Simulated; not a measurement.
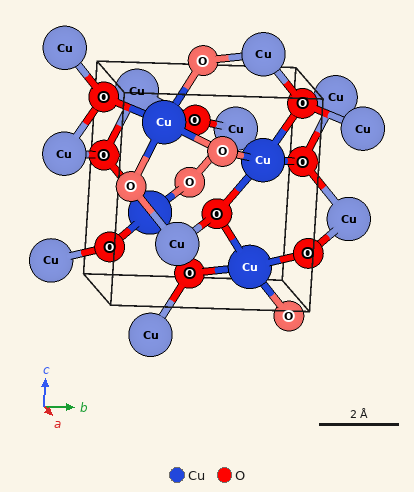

The structure (ball-and-stick view of the reduced cell, seen slightly off an axis; neighbours outside the cell are drawn fainter). An atom can appear more than once, as a periodic image.

## Single-point calculation of Cu₂O₃ (part 1 of 2)

The run: single-point calculation of Cu₂O₃ (10 atoms in the cell). Method and program: DFT PBEsol, scalar-relativistic, plane waves, PAW, spin-polarised.

The structure derives from a Materials Project entry. Figures and captions count atoms from 1; the log counts them from 0 in places.

**Input file**
```yaml
crystal:
  lattice:
    - [1.702711758, -5.9716372305, 0.0]
    - [1.702711758, 5.9716372305, 0.0]
    - [-1.6964385785, 0.0, 4.8023628964]
  atoms:
    - { symbol: Cu, position: [0.33358397, 0.67744775, 0.2671695], spin: 1.0 }
    - { symbol: Cu, position: [0.67744775, 0.33358397, 0.7671695], spin: 1.0 }
    - { symbol: Cu, position: [0.31540829, 0.15956471, 0.23276091], spin: 1.0 }
    - { symbol: Cu, position: [0.15956471, 0.31540829, 0.73276091], spin: 1.0 }
    - { symbol: O, position: [0.91693662, 0.16642981, 0.00010614] }
    - { symbol: O, position: [0.81395022, 0.22715632, 0.53709697] }
    - { symbol: O, position: [0.22715632, 0.81395022, 0.03709697] }
    - { symbol: O, position: [0.16642981, 0.91693662, 0.50010614] }
    - { symbol: O, position: [0.52686089, 0.44013719, 0.96275922] }
    - { symbol: O, position: [0.44013719, 0.52686089, 0.46275922] }
basis:
  ecutwfc: 420
kpoints:
  mp_grid: { grid: [6, 6, 4] }
hamiltonian:
  xc: pbesol
scf:
  occupations: { method: gaussian, width: 0.1 }
  lower_state_search: "off"
output:
  forces: true
  stress: true
  eigenvalues: true
  populations: true
magnetization:
  spin_polarized: true
```

Run on 2 threads of Intel Xeon @ 2.50GHz (Skylake/Cascade Lake), 189 GiB of memory available, shared host.

Run as:
```bash
dft run input.yaml --threads 2 --pin off --max-ram 5120MiB --backend cpu --events-out ev --progress --plain --runs-dir out
```

**Output**
```
Engine: dft, x86_64-unknown-linux-gnu
Pseudopotentials: kind: paw
Pseudopotential: Cu, paw, valence charge 19, recommended cutoff 420 eV (normal), Cu.paw
Pseudopotential: O, paw, valence charge 6, recommended cutoff 420 eV (normal), O.paw
Functional definition: PBEsol
  exchange = pbesol_x
  correlation = pbesol_c
Crystal: 10 atoms, lattice volume = 97.661 Å³
Basis set: ecut = 420 eV, 1919 PW (Γ), exchange–correlation on 90×90×72 points (8 copies of the dense FFT grid, shifted against one another)
Bands: 70, of which v1, the nominal top of the filled ones, is band 56 counted from 1 (55 counted from 0)
Symmetry: 2 space group operations
Space group: Cc (ITA 9), of the structure as read, at distance tolerance 4.6e-5 Å
Magnetic group: BNS 9.37 (UNI 44), of the structure as read, at distance tolerance 4.6e-5 Å
k-points: 47 of 144 (time reversal used)
Non-local potential: Cu, projectors of the file, l = 0: 3, l = 1: 2, l = 2: 3, l = 3: 1
Non-local potential: O, projectors of the file, l = 0: 2, l = 1: 2, l = 2: 1
PAW form: soft (Blöchl's): semilocal exchange-correlation on the pseudo side does not see the compensation charge
PAW frozen core: Cu, regenerated for the run's functional, and the local potential with it (the file was generated under x = pbe(κ = 0.804, μ = 0.2195149727645171), c = pbe(β = 0.06672455060314922))
PAW frozen core: O, regenerated for the run's functional, and the local potential with it (the file was generated under x = pbe(κ = 0.804, μ = 0.2195149727645171), c = pbe(β = 0.06672455060314922))
PAW one-centre angular grid: Cu, 590 points (default); XC on 64 Gauss nodes
PAW one-centre angular grid: O, 110 points (default); XC on 64 Gauss nodes
Initial density: superposition of atomic densities (chi_scale 0.1, normalization cell, long waves kept (reshape's long-wave potential 0.00 eV rms))
Starting moments: Σ|m| = 4 μB on 4 of 10 sites
Initial wavefunctions: pseudopotential atomic-orbital guess
Functional: x = pbesol(κ = 0.804, μ = 0.12345679012345678), c = pbesol(β = 0.046)
iter 1 solved again at ethr=2.37e-3 eV; its pass at ethr=3.10e-3 eV (dr2=2.66e0 eV) is discarded
SCF iter   1: F=—  HF=-29708.139807 eV  |F-HF|=—  |Δ(HF+E_count)|=         —  Δρ=1.21e-1 (↑1.21e-1 ↓7.46e-2)  dr2=2.64e0  dr2_m=7.02e0  M=0.017 μB ∫|m|=0.853 μB  β_m=0.30  ethr=2.37e-3  ⟨swp⟩=1.7  Hψ=28408  notcnv=0
preconditioner: auto → Resta (q_TF=auto, 2.791 Å⁻¹)  ε∞=7.6  [insulator: Δε(μ)=0.178 eV  Ē_g=13.106 eV  σ=0.100 eV  W_gap=0.76  n_scr=40 (ndim 8)  ℏωp=33.6 eV  f_vac=0.016  D(μ)=0.50/eV (n_scr^D=0)  ε∞_Penn≈7.6]
spin=Collinear: Resta preconditioning applied to the charge; magnetization (m = ρ↑ − ρ↓) channel mixes plain (no charge-response kernel on spin).
SCF iter   2: F=—  HF=-29708.646420 eV  |F-HF|=—  |Δ(HF+E_count)|=   5.07e-1  Δρ=7.64e-2 (↑7.64e-2 ↓6.33e-2)  dr2=6.76e-1  dr2_m=3.69e0  M=0.044 μB ∫|m|=0.680 μB  β_m=0.30  ethr=2.36e-3  ⟨swp⟩=2.1  Hψ=8894  notcnv=0
preconditioner: auto → Kerker (q_TF=auto, 2.791 Å⁻¹)  [metal: Δε(μ)=0.108 eV  Ē_g=13.132 eV  σ=0.100 eV  W_gap=0.49  n_scr=40 (ndim 8)  ℏωp=33.6 eV  f_vac=0.020  D(μ)=1.09/eV (n_scr^D=4)]
spin=Collinear: Kerker preconditioning applied to the charge; magnetization (m = ρ↑ − ρ↓) channel mixes plain (no charge-response kernel on spin).
SCF iter   3: F=—  HF=-29709.032936 eV  |F-HF|=—  |Δ(HF+E_count)|=   3.87e-1  Δρ=6.23e-2 (↑6.23e-2 ↓3.76e-2)  dr2=6.03e-1  dr2_m=2.00e0  M=0.019 μB ∫|m|=0.554 μB  β_m=0.30  ethr=6.03e-4  ⟨swp⟩=2.2  Hψ=9215  notcnv=0  defer=547
SCF iter   4: F=—  HF=-29709.220589 eV  |F-HF|=—  |Δ(HF+E_count)|=   1.88e-1  Δρ=3.91e-2 (↑3.91e-2 ↓2.99e-2)  dr2=8.41e-2  dr2_m=1.06e0  M=0.041 μB ∫|m|=0.447 μB  β_m=0.30  ethr=5.38e-4  ⟨swp⟩=2.2  Hψ=9675  notcnv=0  defer=816
SCF iter   5: F=—  HF=-29709.251587 eV  |F-HF|=—  |Δ(HF+E_count)|=   3.10e-2  Δρ=2.69e-2 (↑2.69e-2 ↓2.46e-2)  dr2=9.32e-3  dr2_m=5.92e-1  M=0.024 μB ∫|m|=0.359 μB  β_m=0.30  ethr=7.51e-5  ⟨swp⟩=2.2  Hψ=7650  notcnv=0  defer=811
SCF iter   6: F=—  HF=-29709.281651 eV  |F-HF|=—  |Δ(HF+E_count)|=   3.01e-2  Δρ=2.12e-2 (↑1.73e-2 ↓2.12e-2)  dr2=1.07e-2  dr2_m=3.31e-1  M=0.017 μB ∫|m|=0.289 μB  β_m=0.30  ethr=8.32e-6  ⟨swp⟩=2.0  Hψ=10124  notcnv=0  defer=779
SCF iter   7: F=—  HF=-29709.302647 eV  |F-HF|=—  |Δ(HF+E_count)|=   2.10e-2  Δρ=1.60e-2 (↑1.29e-2 ↓1.60e-2)  dr2=6.35e-3  dr2_m=1.87e-1  M=0.011 μB ∫|m|=0.234 μB  β_m=0.30  ethr=8.32e-6  ⟨swp⟩=2.5  Hψ=9358  notcnv=0  defer=773
SCF iter   8: F=—  HF=-29709.312298 eV  |F-HF|=—  |Δ(HF+E_count)|=   9.65e-3  Δρ=1.18e-2 (↑1.00e-2 ↓1.18e-2)  dr2=2.21e-3  dr2_m=1.07e-1  M=0.007 μB ∫|m|=0.189 μB  β_m=0.30  ethr=5.67e-6  ⟨swp⟩=1.3  Hψ=6787  notcnv=0  defer=773
Mixer restart at iter 8: flushing history
spin-set hold released at iteration 8 (site moments contracting): the magnetisation degrees of freedom join the quasi-Newton model from the next iteration; the mixer history was flushed
SCF iter   9: F=—  HF=-29709.318110 eV  |F-HF|=—  |Δ(HF+E_count)|=   5.81e-3  Δρ=8.67e-3 (↑7.87e-3 ↓8.67e-3)  dr2=6.17e-4  dr2_m=6.12e-2  M=0.005 μB ∫|m|=0.153 μB  β_m=0.65  ethr=1.97e-6  ⟨swp⟩=1.5  Hψ=6785  notcnv=0  defer=773
SCF iter  10: F=—  HF=-29709.328572 eV  |F-HF|=—  |Δ(HF+E_count)|=   1.05e-2  Δρ=2.45e-3 (↑1.58e-3 ↓2.45e-3)  dr2=1.03e-2  dr2_m=2.76e-4  M=-0.002 μB ∫|m|=0.029 μB  β_m=0.49  ethr=5.51e-7  ⟨swp⟩=2.6  Hψ=11932  notcnv=0  defer=773
SCF iter  11: F=—  HF=-29709.326628 eV  |F-HF|=—  |Δ(HF+E_count)|=   1.94e-3  Δρ=7.12e-4 (↑7.12e-4 ↓4.29e-4)  dr2=2.32e-4  dr2_m=2.16e-4  M=-0.001 μB ∫|m|=0.025 μB  β_m=0.74  ethr=5.51e-7  ⟨swp⟩=2.0  Hψ=11108  notcnv=0  defer=773
SCF iter  12: F=—  HF=-29709.326813 eV  |F-HF|=—  |Δ(HF+E_count)|=   1.85e-4  Δρ=4.74e-4 (↑4.74e-4 ↓2.36e-4)  dr2=1.90e-4  dr2_m=5.80e-5  M=-0.001 μB ∫|m|=0.013 μB  β_m=0.87  ethr=2.07e-7  ⟨swp⟩=2.4  Hψ=9078  notcnv=0  defer=773
SCF iter  13: F=—  HF=-29709.327044 eV  |F-HF|=—  |Δ(HF+E_count)|=   2.31e-4  Δρ=7.76e-4 (↑7.66e-4 ↓7.76e-4)  dr2=1.63e-3  dr2_m=7.59e-6  M=-0.000 μB ∫|m|=0.005 μB  β_m=0.57  ethr=1.70e-7  ⟨swp⟩=2.0  Hψ=11073  notcnv=0  defer=773  recentre
SCF iter  14: F=—  HF=-29709.326836 eV  |F-HF|=—  |Δ(HF+E_count)|=   2.08e-4  Δρ=4.70e-5 (↑4.70e-5 ↓4.54e-5)  dr2=2.18e-6  dr2_m=1.30e-6  M=-0.000 μB ∫|m|=0.002 μB  β_m=0.75  ethr=1.70e-7  ⟨swp⟩=2.0  Hψ=10959  notcnv=0  defer=773
SCF iter  15: F=—  HF=-29709.326867 eV  |F-HF|=—  |Δ(HF+E_count)|=   3.12e-5  Δρ=4.27e-5 (↑3.35e-5 ↓4.27e-5)  dr2=3.17e-6  dr2_m=2.35e-7  M=-0.000 μB ∫|m|=0.001 μB  β_m=0.88  ethr=1.94e-9  ⟨swp⟩=2.0  Hψ=9912  notcnv=0  defer=773
SCF iter  16: F=—  HF=-29709.326867 eV  |F-HF|=—  |Δ(HF+E_count)|=   3.52e-7  Δρ=3.27e-5 (↑3.27e-5 ↓2.72e-5)  dr2=2.67e-6  dr2_m=4.40e-8  M=-0.000 μB ∫|m|=0.000 μB  β_m=0.70  ethr=1.94e-9  ⟨swp⟩=2.2  Hψ=9254  notcnv=0  defer=773
iter 17 did not close the SCF: its close was put off for a magnetic moment that had not settled (scf_convergence_deferred on its scf_iter line)
SCF iter  17: F=-29709.326867 eV  HF=-29709.326867 eV  |F-HF|=2.55e-10  |Δ(HF+E_count)|=   3.83e-7  Δρ=4.56e-6 (↑4.11e-6 ↓4.56e-6)  dr2=3.90e-8  dr2_m=6.98e-9  M=-0.000 μB ∫|m|=0.000 μB  β_m=0.74  ethr=8.93e-11  ⟨swp⟩=7.8  Hψ=29611  notcnv=0
iter 18 did not close the SCF: its close was put off for a magnetic moment that had not settled (scf_convergence_deferred on its scf_iter line)
SCF iter  18: F=-29709.326867 eV  HF=-29709.326867 eV  |F-HF|=2.91e-10  |Δ(HF+E_count)|=   1.37e-8  Δρ=2.96e-6 (↑2.40e-6 ↓2.96e-6)  dr2=1.79e-8  dr2_m=1.06e-9  M=-0.000 μB ∫|m|=0.000 μB  β_m=0.87  ethr=3.48e-11  ⟨swp⟩=2.0  Hψ=18129  notcnv=0
iter 19 did not close the SCF: its close was put off for a magnetic moment that had not settled (scf_convergence_deferred on its scf_iter line)
SCF iter  19: F=-29709.326867 eV  HF=-29709.326867 eV  |F-HF|=1.63e-8  |Δ(HF+E_count)|=   7.53e-9  Δρ=3.02e-6 (↑2.56e-6 ↓3.02e-6)  dr2=1.79e-8  dr2_m=3.18e-10  M=-0.000 μB ∫|m|=0.000 μB  β_m=0.86  ethr=1.60e-11  ⟨swp⟩=2.0  Hψ=16708  notcnv=0
SCF iter  20: F=-29709.326867 eV  HF=-29709.326867 eV  |F-HF|=7.35e-9  |Δ(HF+E_count)|=  6.11e-10  Δρ=1.57e-6 (↑1.57e-6 ↓1.46e-6)  dr2=7.98e-9  dr2_m=2.20e-11  M=0.000 μB ∫|m|=0.000 μB  ethr=1.59e-11  ⟨swp⟩=2.0  Hψ=16901  notcnv=0
WARN: the starting moments were not kept: the SCF closed with an absolute magnetisation of 7.6e-6 μB, where they sum to 4 μB in size (4 sites). That is at most 0.1 of that sum. Measured as dr2_m measures the in/out step, that magnetisation stands 8.5e-12 eV from none, at or under the dr2_threshold of 1.0e-7 eV: it is no larger than a step whose dr2_m would equal this threshold. The system may hold no moment; this SCF shows only that its start led to no more than that. To try another start: raise the starting moments (crystal.atoms[].spin, magnetization.per_species, magnetization.initial_magnetization, or on a non-collinear deck that types none of these the spinor_matrix: blocks that start its atoms; where the total moment is fixed, keep their sum and leave initial_magnetization as it is; typed ones take the place of any that the run laid by itself, positive ones on a crystal's lanthanoids without a Hubbard term where scf.initial_density.shell_occupations: [] is typed) or, if the notice of its spin-set hold's release reads "site moments contracting" or "site moments show no strong build", lengthen the hold (scf.mixing.spin_hold: { on: { confirm: 4 } }). Each may lead to a state that holds a moment. A second SCF, from the converged charge density, with the starting moments and any scf.initial_density.shell_occupations laid on it anew, would have followed, and was not run: the deck does not ask for one (magnetization.retry_lost_moments is false, the default). To let it run, set magnetization.retry_lost_moments: true and run the deck again, where that key's refused combinations let it; where memory then withholds it, that run's warning says so.
SCF 1 converged in 20 iterations: F = -29709.326867 eV  dr2 = 7.98e-9
  greatest PAW one-centre occupation: 1.000 electrons in one spin orbital (limit 2), on the Cu atom at site 1 (counted from 0), in its partial waves of l = 0
```

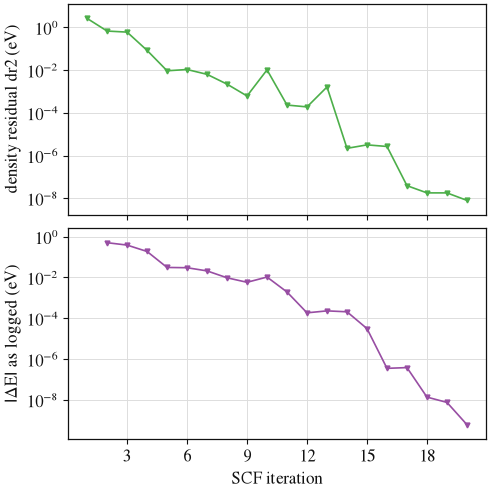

Convergence of the self-consistent field: density residual dr2 and size of the energy change against the SCF iteration. The residual falls unevenly and jumps up by a factor of two or more 2 times on the way down.

Time and hardware: the PBEsol single point behind this (10 atoms in its input) took 2.1 min on 2 threads of Intel Xeon at 2.5 GHz (Skylake/Cascade Lake). The machine was shared, so the time is rough. The program was a development build.
